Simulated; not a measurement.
# Cu3Pt: single-point calculation

Cu3Pt (Pm-3m, 4 atoms in the cell), computed with DFT, PBE, plane waves, PAW, no spin polarisation.

The structure derives from an entry of the Crystallography Open Database. Figures and captions count atoms from 1; the log counts them from 0 in places.

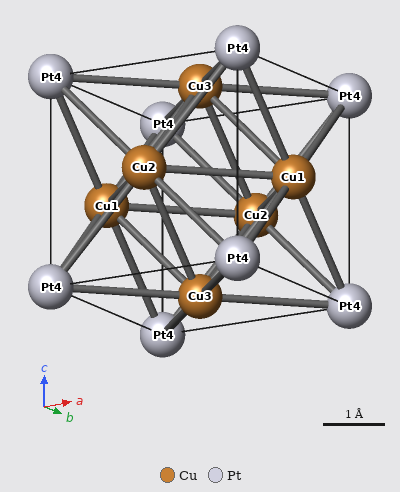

*The structure as given in the input (ball-and-stick view of the cell of the calculation, seen at an oblique angle; atoms are numbered from 1 in the order of the input).*

Near neighbours in the crystal (not all of them lie inside the picture): Cu has 8 Cu at 2.55 Å and 4 Pt at 2.55 Å; Pt has 12 Cu at 2.55 Å.

## Input
```yaml
crystal:
  lattice:
    - [3.6117280343, 0.0, 0.0]
    - [0.0, 3.6117280343, 0.0]
    - [0.0, 0.0, 3.6117280343]
  atoms:
    - { symbol: Cu, position: [0.0, 0.5, 0.5] }
    - { symbol: Cu, position: [0.5, 0.0, 0.5] }
    - { symbol: Cu, position: [0.5, 0.5, 0.0] }
    - { symbol: Pt, position: [0.0, 0.0, 0.0] }
basis:
  ecutwfc: 420
kpoints:
  mp_grid: { grid: [12, 12, 12] }
hamiltonian:
  xc: pbe
scf:
  occupations: { method: gaussian, width: 0.1 }
  convergence: { dr2_threshold: 0.0001 }
output:
  forces: true
  eigenvalues: true
  stress: true
```

Run on 1 thread of an Arm (aarch64) CPU, shared host.

Launch command:
```bash
dft run input.yaml --threads 1 --pin off --max-ram 2560MiB --backend cpu --events-out ev --progress --plain --runs-dir out
```

## Log
```
Warning: scf.convergence.dr2_threshold = 1e-4 eV is looser than this run's default, which is 1e-7 eV or tighter. The error in the forces grows as the threshold's square root, so leave the key out unless less accurate forces are enough
Warning: output.stress: scf.convergence.dr2_threshold = 1e-4 eV is looser than the 4e-10 eV advised for a printed stress (1e-10 eV for each atom of the cell: 4). What an SCF threshold leaves in a stress goes as its square root, and in the free energy as the threshold itself, and one threshold admits the most on a small cell: of the crystals measured, under no hybrid functional and no lock of the moments, on runs that ended without the residual-converged pass, on stresses that held no estimate of that error, the worst erred by over 100 MPa in a component at 1e-7 eV an atom and by under 5 at 1e-10. Set scf.convergence.dr2_threshold to 4e-10 eV or tighter. The threshold is an SCF's pass mark: one that does not reach it within its budget of iterations ends unconverged, or closes short of it on a stop that the run arms, and scf.convergence.dr2_threshold's page says what that costs each kind of run
Engine: dft, aarch64-unknown-linux-gnu
Pseudopotentials: kind: paw
Pseudopotential: Cu, paw, valence charge 19, recommended cutoff 420 eV (normal), Cu.paw
Pseudopotential: Pt, paw, valence charge 18, recommended cutoff 420 eV (normal), Pt.paw
Functional definition: PBE
  parameter kappa = 0.804
  parameter beta = 0.06672455060314922
  exchange = pbe_x(kappa = kappa, mu = beta*pi^2/3)
  correlation = pbe_c(beta = beta)
Crystal: 4 atoms, lattice volume = 47.113 Å³
Basis set: ecut = 420 eV, 925 PW (Γ), exchange–correlation on 50×50×50 points (8 copies of the dense FFT grid, shifted against one another)
Bands: 45, of which v1, the nominal top of the filled ones, is band 38 counted from 1 (37 counted from 0)
Symmetry: 48 space group operations
Space group: Pm-3m (ITA 221), of the structure as read, at distance tolerance 3.6e-5 Å
k-points: 84 of 1728
Non-local potential: Cu, projectors of the file, l = 0: 3, l = 1: 2, l = 2: 3, l = 3: 1
Non-local potential: Pt, projectors of the file, l = 0: 3, l = 1: 2, l = 2: 2, l = 3: 1
PAW form: soft (Blöchl's): semilocal exchange-correlation on the pseudo side does not see the compensation charge
PAW one-centre angular grid: Cu, 590 points (default); XC on 64 Gauss nodes
PAW one-centre angular grid: Pt, 590 points (default); XC on 64 Gauss nodes
Initial density: superposition of atomic densities (neutral atoms: chi_scale 0, normalization atom), corrected by the library's trained network
Initial wavefunctions: pseudopotential atomic-orbital guess
Functional: x = pbe(κ = 0.804, μ = 0.2195149727645171), c = pbe(β = 0.06672455060314922)
SCF iter   1: F=—  HF=-32398.818438 eV  |F-HF|=—  |Δ(HF+E_count)|=         —  Δρ=2.64e-3  dr2=1.18e-3  ethr=1.77e-3  ⟨swp⟩=5.5  Hψ=12171  notcnv=0  defer=48
preconditioner: auto → Kerker (q_TF=auto, 2.948 Å⁻¹)  [metal: Δε(μ)=0.008 eV  Ē_g=10.452 eV  σ=0.100 eV  W_gap=0.05  n_scr=18 (ndim 8)  ℏωp=35.5 eV  f_vac=0.000  D(μ)=1.36/eV (n_scr^D=6)]
SCF iter   2: F=—  HF=-32398.819560 eV  |F-HF|=—  |Δ(HF+E_count)|=   1.12e-3  Δρ=1.36e-3  dr2=3.34e-4  ethr=1.57e-6  ⟨swp⟩=3.2  Hψ=8643  notcnv=0  defer=52
iter 3 did not close the SCF: its close was put off for the readings that it lacked (scf_convergence_deferred on its scf_iter line)
SCF iter   3: F=-32398.819590 eV  HF=-32398.819601 eV  |F-HF|=1.10e-5  |Δ(HF+E_count)|=   4.03e-5  Δρ=3.25e-4  dr2=2.00e-5  ethr=4.45e-7  ⟨swp⟩=2.0  Hψ=5392  notcnv=0  defer=52
iter 4 did not close the SCF: its close was put off for the readings that it lacked (scf_convergence_deferred on its scf_iter line)
SCF iter   4: F=-32398.819602 eV  HF=-32398.819602 eV  |F-HF|=2.68e-7  |Δ(HF+E_count)|=   1.59e-6  Δρ=1.17e-4  dr2=3.63e-6  ethr=2.66e-8  ⟨swp⟩=2.0  Hψ=5350  notcnv=0  defer=52
iter 5 did not close the SCF: its close was put off for the readings that it lacked (scf_convergence_deferred on its scf_iter line)
SCF iter   5: F=-32398.819603 eV  HF=-32398.819603 eV  |F-HF|=9.14e-8  |Δ(HF+E_count)|=   1.06e-6  Δρ=3.57e-5  dr2=5.07e-7  ethr=4.83e-9  ⟨swp⟩=2.0  Hψ=5468  notcnv=0  defer=52
SCF iter   6: F=-32398.819603 eV  HF=-32398.819604 eV  |F-HF|=4.49e-8  |Δ(HF+E_count)|=   7.43e-8  Δρ=1.29e-5  dr2=8.32e-8  ethr=6.76e-10  ⟨swp⟩=4.8  Hψ=11852  notcnv=0
SCF 1 converged in 6 iterations: F = -32398.819603 eV  dr2 = 8.32e-8
  greatest PAW one-centre occupation: 1.000 electrons in one spin orbital (limit 2), on the Pt atom at site 3 (counted from 0), in its partial waves of l = 0
SCF converged after 6 iterations
Free energy (F): -32398.819603 eV
Harris-Foulkes:  -32398.819604 eV  (|F-HF|=4.49e-8)
Internal energy: -32398.812611 eV  (E = F + TS)
E sigma→0 (E₀):  -32398.816107 eV
Entropy (-TS):   -0.006992 eV (-1.748 meV/atom)
Fermi energy:    20.126743 eV
--- Per-component energies (eV) ---
  E_band       = -1059.119085
  E_kinetic    = 1544.756547
  E_local      = -13286.329403  (includes V_loc(G=0)·N_el)
  E_nonlocal   = 1370.551974
  E_hartree    = 5805.128368
  E_xc         = -534.084500
  E_vxc        = -654.497173  (∫ρ·V_xc dr)
  E_paw        = -14442.729955  (= ΣΔE_a)
  E_vpaw       = -1643.878067  (= ΣTr[D̂ρ^β])
  E_aug_tail   = 0.001093  (compensation charges beyond the density's cutoff)
  E_ewald      = -12856.106736
  E_smearing   = -0.006992  (= −TS)
  E_closure    = -0.000000  (closes the sum)
  Σ components = -32398.819603   (vs F -32398.819603, Δ=0.00e0)
--- Forces (eV/Å), atoms counted from 1 ---
  atom   1  Cu     0.00000000     0.00000000    -0.00000000
  atom   2  Cu    -0.00000000    -0.00000000    -0.00000000
  atom   3  Cu     0.00000000    -0.00000000     0.00000000
  atom   4  Pt    -0.00000000     0.00000000    -0.00000000
  max |Σ_I F_I| component: 1.06e-28 eV/Å
--- Stress (GPa, compression-positive) ---
       20.319163      -0.000000       0.000000
       -0.000000      20.319163       0.000000
        0.000000       0.000000      20.319163
  P = ⅓ Tr σ = 20.3192 GPa (203.192 kbar)
--- Band table (eV; the first three rows and the last of 84) ---
  k-point 0: bands = ["-92.2139", "-92.1998", "-92.1998", "-77.9406", "-49.6232", "-49.6232", "-49.6232", "-49.5751", "-49.5751", "-49.5751", "-49.5492", "-49.5492", "-49.5492", "-32.1961", "-32.1961", "-32.1961", "10.2308", "14.0850", "14.0850", "15.0593", "15.0593", "15.0593", "15.3248", "17.2063", "17.2063", "17.2063", "18.2212", "18.2212", "18.7318", "18.8921", "18.8921", "18.8921", "19.4744", "19.4744", "20.1047", "20.1047", "20.1047", "21.9323", "21.9323", "21.9323", "27.8585", "29.7974", "29.7974", "32.1433", "32.1433"]
  k-point 1: bands = ["-92.2137", "-92.2000", "-92.1998", "-77.9406", "-49.6225", "-49.6225", "-49.6220", "-49.5752", "-49.5752", "-49.5751", "-49.5505", "-49.5497", "-49.5497", "-32.1970", "-32.1961", "-32.1961", "10.3239", "14.1302", "14.1320", "15.0873", "15.0930", "15.0930", "15.3504", "17.1736", "17.2308", "17.2308", "18.1937", "18.2302", "18.7065", "18.7850", "18.7850", "18.8922", "19.4091", "19.4392", "19.8418", "19.8418", "20.1009", "21.5049", "22.3194", "22.3194", "28.1009", "29.6771", "30.1399", "32.1255", "32.1460"]
  k-point 2: bands = ["-92.2130", "-92.2007", "-92.1998", "-77.9406", "-49.6204", "-49.6204", "-49.6184", "-49.5758", "-49.5758", "-49.5752", "-49.5542", "-49.5511", "-49.5511", "-32.1993", "-32.1962", "-32.1962", "10.5990", "14.2505", "14.2593", "15.1687", "15.1938", "15.1938", "15.4270", "17.0791", "17.3040", "17.3040", "18.1137", "18.2553", "18.4608", "18.4608", "18.6283", "18.8923", "19.2007", "19.3450", "19.4028", "19.4028", "20.0906", "20.5661", "23.1436", "23.1436", "28.4246", "29.3691", "31.2117", "31.9258", "31.9258"]
  k-point 83: bands = ["-92.2045", "-92.2045", "-92.2045", "-77.9402", "-49.6490", "-49.6127", "-49.6127", "-49.6127", "-49.5560", "-49.5560", "-49.5494", "-49.5494", "-49.5494", "-32.2047", "-32.2047", "-32.2047", "14.0261", "14.0261", "14.0261", "14.8619", "16.8499", "16.8499", "17.1598", "17.1598", "17.1598", "17.2506", "17.2506", "17.2506", "18.7462", "18.7462", "18.7462", "19.0030", "19.3680", "19.3680", "19.3680", "19.5274", "19.5274", "19.5274", "19.6408", "19.6408", "24.3847", "26.1364", "26.1364", "26.1364", "39.3297"]
```

## Results in brief

| quantity | value |
| --- | --- |
| outcome | converged |
| space group (tolerance 0.01 Å) | Pm-3m (221) |
| electrons treated | 75 |
| free energy | −32398.8196 eV |
| Fermi energy | 20.127 eV |
| gap on the k-point mesh | none (metallic) |
| pressure | 20.32 GPa |
| largest force (length of the vector) | under 0.001 eV/Å |
| wall time | 8.8 s |
| peak memory | 0.4 GiB |

## Remarks

Settings chosen away from the usual ones: scf.convergence.dr2_threshold set to 0.0001. These settings are looser than, or depart from, a standard set-up, so the numbers are not reference values for this system. Warnings of the run: the SCF threshold is loose for the printed forces; the SCF threshold is looser than advised for the printed stress. Spin–orbit coupling is left out, which matters for Pt.
